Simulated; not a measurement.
# The crystal structure of NaCrO₂

NaCrO₂ (space group R3̄m, No. 166), with a = 2.949 Å and c = 15.461 Å. Cell and atoms were relaxed with LDA.

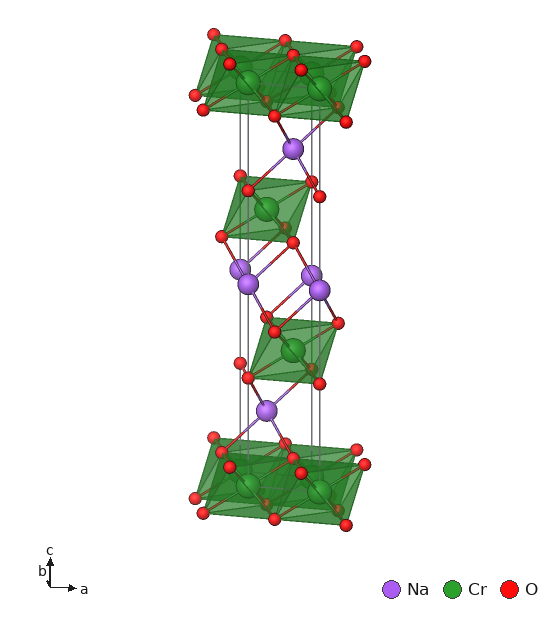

The Cr atoms sit inside the shaded polyhedra. The frame is the conventional cell. Atoms beyond the cell are drawn where they complete the neighbours of those inside.

Each Na has six O neighbours, 2.31 Å away. Around each Cr lie six O, at the corners of a distorted octahedron, 1.98 Å away. The CrO₆ octahedra share edges with one another. Each O is bound to three Cr and three Na. The bonds link all atoms into one three-dimensional net.

The conventional cell holds 3 formula units in 116.4 Å³, which makes a density of 4.58 g/cm³.

Measured cost: 24 s on 4 threads of Arm Neoverse V2, shared host (cell relaxation, LDA, spin-polarised, NaCrO2, 4 atoms, k-mesh 9×9×9, cutoff 420 eV).
